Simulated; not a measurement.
# CrCuO₂: crystal structure

CrCuO₂ (space group R3̄m, No. 166); a = 2.926 Å and c = 16.754 Å. Cell and atoms were relaxed with LDA.

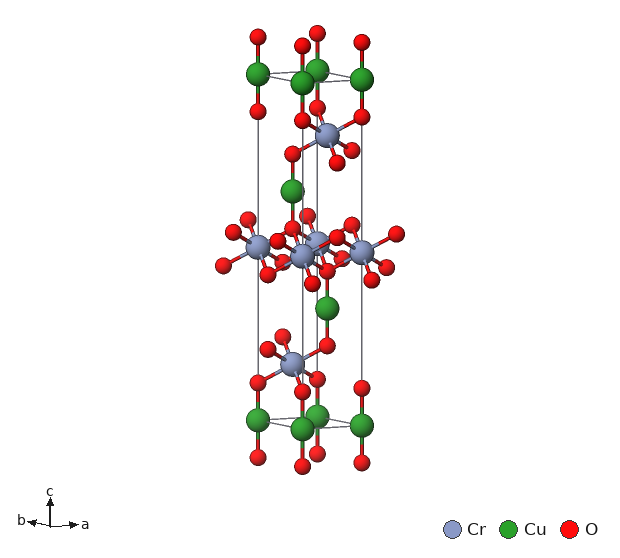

The frame is the conventional cell. Atoms beyond the cell are drawn where they complete the neighbours of those inside.

## Questions

1. By how many O atoms is Cr surrounded, and in which shape?
2. How many O atoms surround each Cu, and how are they arranged?
3. And seen from O: to which atoms is it bound?

## Answers

1. Six O, at the corners of a distorted octahedron, 1.96 Å away.
2. Two O, in a straight line, 1.81 Å away.
3. To three Cr and one Cu.

The run (cell relaxation, LDA, spin-polarised, CrCuO2, 4 atoms, k-mesh 9×9×9, cutoff 420 eV) took 32 s on 4 threads of Arm Neoverse V1, shared host.
